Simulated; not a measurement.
This input was run:

```
crystal:
  lattice:
    - [2.5953781628, 1.4984422809, 4.6400754811]
    - [-2.5953781628, 1.4984422809, 4.6400754811]
    - [0.0, -2.9968845619, 4.6400754811]
  atoms:
    - { symbol: Li, position: [0.7127351486, 0.7127351486, 0.7127351486] }
    - { symbol: Li, position: [0.2127351486, 0.2127351486, 0.2127351486] }
    - { symbol: Ta, position: [0.994722396, 0.994722396, 0.994722396] }
    - { symbol: Ta, position: [0.494722396, 0.494722396, 0.494722396] }
    - { symbol: O, position: [0.6323772306, 0.8762783046, 0.2682869002] }
    - { symbol: O, position: [0.8762783046, 0.2682869002, 0.6323772306] }
    - { symbol: O, position: [0.2682869002, 0.6323772306, 0.8762783046] }
    - { symbol: O, position: [0.1323772306, 0.7682869002, 0.3762783046] }
    - { symbol: O, position: [0.3762783046, 0.1323772306, 0.7682869002] }
    - { symbol: O, position: [0.7682869002, 0.3762783046, 0.1323772306] }
basis:
  ecutwfc: 420
kpoints:
  mp_grid: { grid: [6, 6, 6] }
  band_path:
    path:
      - [[0.0, 0.0, 0.0], [-0.5, -0.5, -0.5], [-0.5, -0.2361913, -0.7638087]]
      - [[-0.2361913, 0.2361913, -0.5], [0.0, 0.0, -0.5], [0.0, 0.0, 0.0], [0.0, 0.36809565, -0.36809565]]
      - [[-0.36809565, 0.0, -0.63190435], [-0.5, 0.0, -0.5], [0.0, 0.0, 0.0]]
    npoints: 14
hamiltonian:
  xc: pbe
scf:
  occupations: { method: gaussian, width: 0.02 }
  n_extra_bands: 25
output:
  forces: true
  stress: true
  eigenvalues: true
  populations: true
  dos: { projected: true, de: 0.02, nscf_kmesh: { grid: [9, 9, 9] } }
  bader: true
  write_density: true
  write_potential: true
  elf: true
  volumetric_format: npy
```

Command:
```bash
dft run input.yaml --threads 1 --pin off --max-ram 2560MiB --backend cpu --events-out ev --progress --plain --runs-dir out
```

What does the calculation give for the electronic structure? The path is Γ–T–H2|H0–L–Γ–S0|S2–F–Γ.

The material is gapped. The gap along this path is 3.80 eV, from the valence-band top between Γ and T to the conduction-band bottom at Γ; the smallest direct gap, at Γ, is only slightly larger at 3.81 eV. The top valence band spans 0.3 eV and the lowest conduction band 1.3 eV; the flat valence band points to heavy, poorly mobile holes. The direct gaps are 4.82 eV at L, 3.81 eV at Γ and 5.43 eV at T. By projected weight, the top eV of the valence band is O almost alone; the bottom eV of the conduction band is Ta (80 %) and O (20 %).

Spin-orbit coupling is left out, which matters for Ta.

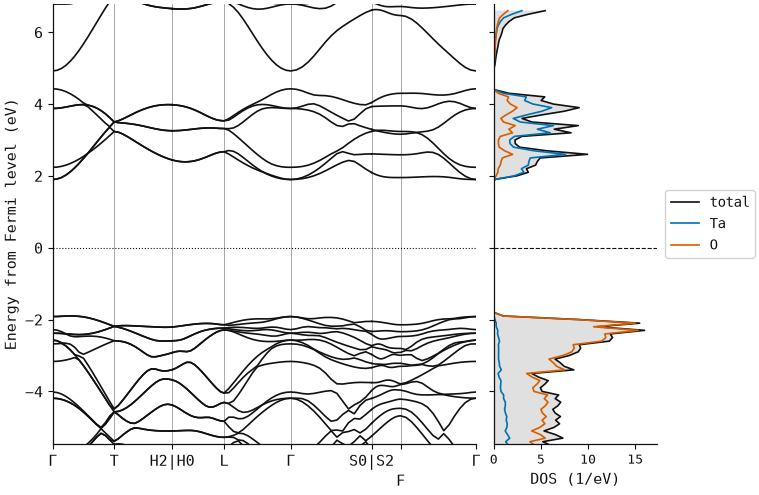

Band structure and density of states. Energies are counted from the Fermi level. The partial curves are projected on Löwdin-orthogonalised atomic shells.

The PBE single point behind this (10 atoms in its input) took 3.7 min of wall time on one thread of Intel Xeon Platinum 8259CL (Skylake/Cascade Lake), with a peak memory of 0.68 GiB. The host was shared, and the program was a development build.
